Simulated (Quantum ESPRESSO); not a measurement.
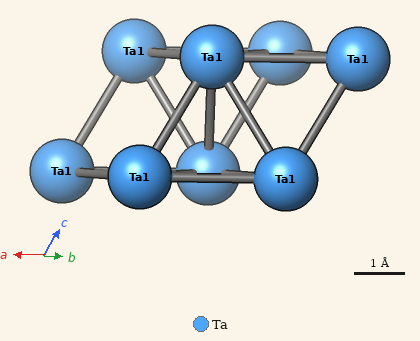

Figure 1. The structure as given in the input (ball-and-stick view of the reduced cell, seen at an oblique angle; atoms are numbered from 1 in the order of the input). An atom can appear more than once, as a periodic image. Near neighbours in the periodic cell (some may lie outside the picture): Ta has 12 Ta at 2.97 to 2.98 Å.

Single-point calculation, with input and output: Ta

System: Ta (I4/mmm, 1 atom in the cell).
Method: Kohn-Sham DFT of a periodic cell, PBEsol, GBRV 1.5 PBEsol, no spin polarisation (Quantum ESPRESSO 7.5).

The structure derives from an entry of the Crystallography Open Database.

The input:
```
&CONTROL
  calculation = 'scf'
  prefix = 'pwscf'
  outdir = './tmp'
  pseudo_dir = './pseudo'
  tprnfor = .true.
  tstress = .true.
  disk_io = 'nowf'
/
&SYSTEM
  ibrav = 0
  A = 2.96910815
  nat = 1
  ntyp = 1
  ecutwfc = 56
  ecutrho = 448
  nbnd = 12
  occupations = 'smearing'
  smearing = 'fd'
  degauss = 0.00367493
/
&ELECTRONS
  conv_thr = 2d-10
  electron_maxstep = 120
  mixing_beta = 0.5
/
ATOMIC_SPECIES
Ta   180.9479 ta_pbesol_v1.uspp.F.UPF
CELL_PARAMETERS alat
   0.0000000000    0.7106511092    0.7035445981
   0.7106511092    0.0000000000    0.7035445981
   0.7106511092    0.7106511092    0.0000000000
ATOMIC_POSITIONS alat
Ta     0.0000000000    0.0000000000    0.0000000000
K_POINTS automatic
11 11 11 0 0 0
```

Command:
```bash
OMP_NUM_THREADS=1 mpirun -n 2 pw.x -nk 2 -in pw.in > pw.out
```

What the program printed:
```
This program is part of the open-source Quantum ESPRESSO suite
     for quantum simulation of materials; please cite
         "P. Giannozzi et al., J. Phys.:Condens. Matter 21 395502 (2009);
         "P. Giannozzi et al., J. Phys.:Condens. Matter 29 465901 (2017);
         "P. Giannozzi et al., J. Chem. Phys. 152 154105 (2020);
          URL
     in publications or presentations arising from this work. More details at

     Message from routine setup:
     using ibrav=0 with symmetry is DISCOURAGED, use correct ibrav instead

     K-points division:     npool     =       2
     Subspace diagonalization in iterative solution of the eigenvalue problem:
     a serial algorithm will be used

     G-vector sticks info
     --------------------
     sticks:   dense  smooth     PW     G-vecs:    dense   smooth      PW
     Sum         963     499    163                20027     7119    1323

     Using Slab Decomposition

     bravais-lattice index     =            0
     lattice parameter (alat)  =       5.6108  a.u.
     unit-cell volume          =     125.5189 (a.u.)^3
     number of atoms/cell      =            1
     number of atomic types    =            1
     number of electrons       =        13.00
     number of Kohn-Sham states=           12
     kinetic-energy cutoff     =      56.0000  Ry
     charge density cutoff     =     448.0000  Ry
     scf convergence threshold =      2.0E-10
     mixing beta               =       0.5000
     number of iterations used =            8  plain     mixing
     Exchange-correlation= SLA  PW   PSX  PSC
                           (   1   4  10   8   0   0   0)

     celldm(1)=   5.610801  celldm(2)=   0.000000  celldm(3)=   0.000000
     celldm(4)=   0.000000  celldm(5)=   0.000000  celldm(6)=   0.000000

     crystal axes: (cart. coord. in units of alat)
               a(1) = (   0.000000   0.710651   0.703545 )
               a(2) = (   0.710651   0.000000   0.703545 )
               a(3) = (   0.710651   0.710651   0.000000 )

     reciprocal axes: (cart. coord. in units 2 pi/alat)
               b(1) = ( -0.703580  0.703580  0.710687 )
               b(2) = (  0.703580 -0.703580  0.710687 )
               b(3) = (  0.703580  0.703580 -0.710687 )

     PseudoPot. # 1 for Ta read from file:
     ta_pbesol_v1.uspp.F.UPF
     Pseudo is Ultrasoft + core correction, Zval = 13.0
     Generated by new atomic code, or converted to UPF format
     Using radial grid of  921 points,  7 beta functions with:
                l(1) =   0
                l(2) =   0
                l(3) =   1
                l(4) =   1
                l(5) =   2
                l(6) =   2
                l(7) =   3
     Q(r) pseudized with  6 coefficients,  rinner =    1.300   1.300   1.300
                                                       1.300   1.300   1.300
                                                       1.300

     atomic species   valence    mass     pseudopotential
     Ta               13.00   180.94790     Ta( 1.00)

     16 Sym. Ops., with inversion, found

   Cartesian axes

     site n.     atom                  positions (alat units)
         1        Ta     tau(   1) = (   0.0000000   0.0000000   0.0000000  )

     number of k points=   126  Fermi-Dirac smearing, width (Ry)=  0.0037

     Number of k-points >= 100: set verbosity='high' to print them.

     Dense  grid:    20027 G-vectors     FFT dimensions: (  40,  40,  40)

     Smooth grid:     7119 G-vectors     FFT dimensions: (  27,  27,  27)

     Initial potential from superposition of free atoms

     starting charge      12.9990, renormalised to      13.0000

     negative rho (up, down):  9.323E-02 0.000E+00
     Starting wfcs are   13 randomized atomic wfcs

     Self-consistent Calculation

     iteration #  1     ecut=    56.00 Ry     beta= 0.50
     Davidson diagonalization with overlap
     ethr =  1.00E-02,  avg # of iterations =  4.1

     Threshold (ethr) on eigenvalues was too large:
     Diagonalizing with lowered threshold

     Davidson diagonalization with overlap
     ethr =  2.27E-04,  avg # of iterations =  1.5

     negative rho (up, down):  9.553E-02 0.000E+00

     total energy              =    -141.73174907 Ry
     estimated scf accuracy    <       0.03050555 Ry

     iteration #  2     ecut=    56.00 Ry     beta= 0.50
     Davidson diagonalization with overlap
     ethr =  2.35E-04,  avg # of iterations =  1.8

     negative rho (up, down):  9.749E-02 0.000E+00

     total energy              =    -141.73375947 Ry
     estimated scf accuracy    <       0.00246459 Ry

     iteration #  3     ecut=    56.00 Ry     beta= 0.50
     Davidson diagonalization with overlap
     ethr =  1.90E-05,  avg # of iterations =  2.3

     negative rho (up, down):  9.850E-02 0.000E+00

     total energy              =    -141.73396384 Ry
     estimated scf accuracy    <       0.00015468 Ry

     iteration #  4     ecut=    56.00 Ry     beta= 0.50
     Davidson diagonalization with overlap
     ethr =  1.19E-06,  avg # of iterations =  2.0

     negative rho (up, down):  9.847E-02 0.000E+00

     total energy              =    -141.73397037 Ry
     estimated scf accuracy    <       0.00000209 Ry

     iteration #  5     ecut=    56.00 Ry     beta= 0.50
     Davidson diagonalization with overlap
     ethr =  1.61E-08,  avg # of iterations =  2.0

     negative rho (up, down):  9.850E-02 0.000E+00

     total energy              =    -141.73397075 Ry
     estimated scf accuracy    <       0.00000006 Ry

     iteration #  6     ecut=    56.00 Ry     beta= 0.50
     Davidson diagonalization with overlap
     ethr =  4.31E-10,  avg # of iterations =  2.0

     negative rho (up, down):  9.850E-02 0.000E+00

     total energy              =    -141.73397076 Ry
     estimated scf accuracy    <          6.4E-10 Ry

     iteration #  7     ecut=    56.00 Ry     beta= 0.50
     Davidson diagonalization with overlap
     ethr =  4.96E-12,  avg # of iterations =  2.0

     negative rho (up, down):  9.849E-02 0.000E+00

     End of self-consistent calculation

     Number of k-points >= 100: set verbosity='high' to print the bands.

     the Fermi energy is    18.1810 ev

!    total energy              =    -141.73397076 Ry
     estimated scf accuracy    <          1.5E-10 Ry
     smearing contrib. (-TS)   =      -0.00087395 Ry
     internal energy E=F+TS    =    -141.73309681 Ry

     The total energy is F=E-TS. E is the sum of the following terms:
     one-electron contribution =     -16.76062767 Ry
     hartree contribution      =      14.49437629 Ry
     xc contribution           =     -41.97776749 Ry
     ewald contribution        =     -97.48907794 Ry

     convergence has been achieved in   7 iterations

     negative rho (up, down):  9.849E-02 0.000E+00

     Forces acting on atoms (cartesian axes, Ry/au):

     atom    1 type  1   force =     0.00000000    0.00000000    0.00000000

     Total force =     0.000000     Total SCF correction =     0.000000

     Computing stress (Cartesian axis) and pressure

     negative rho (up, down):  9.849E-02 0.000E+00
          total   stress  (Ry/bohr**3)                   (kbar)     P=      -39.47
  -0.00023189   0.00000000   0.00000000          -34.11        0.00        0.00
   0.00000000  -0.00023189  -0.00000000            0.00      -34.11       -0.00
   0.00000000   0.00000000  -0.00034122            0.00        0.00      -50.20

=------------------------------------------------------------------------------=
   JOB DONE.
=------------------------------------------------------------------------------=
```

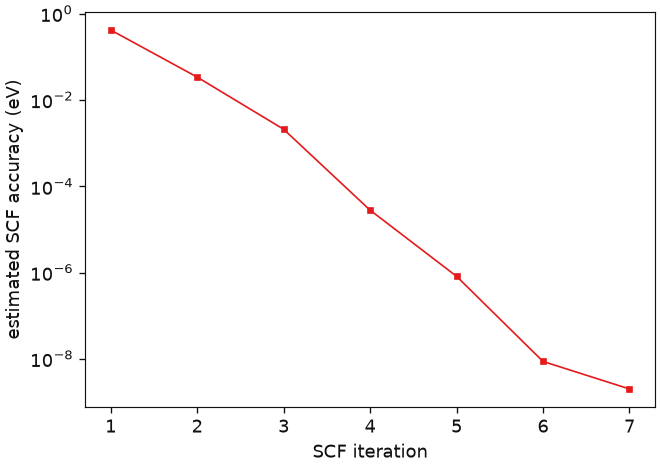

Figure 2. Convergence of the self-consistent field: estimated SCF accuracy against the iteration. The field takes 7 iterations in all.

Summary:

```csv
quantity,value
outcome,converged
space group (tolerance 0.01 Å),I4/mmm (139)
electrons treated,13
free energy,−1928.3889 eV
Fermi energy,18.181 eV
gap on the k-point mesh,none (metallic)
pressure,−3.95 GPa
largest force (length of the vector),under 0.001 eV/Å
hardware,"2 threads of AMD EPYC (Zen 3), 32 GiB of memory available, shared host"
wall time,13 s (CPU time 25 s)
peak memory,0.24 GiB
```

Notes:

Notes on the run: negative rho. Spin–orbit coupling is left out, which matters for Ta.
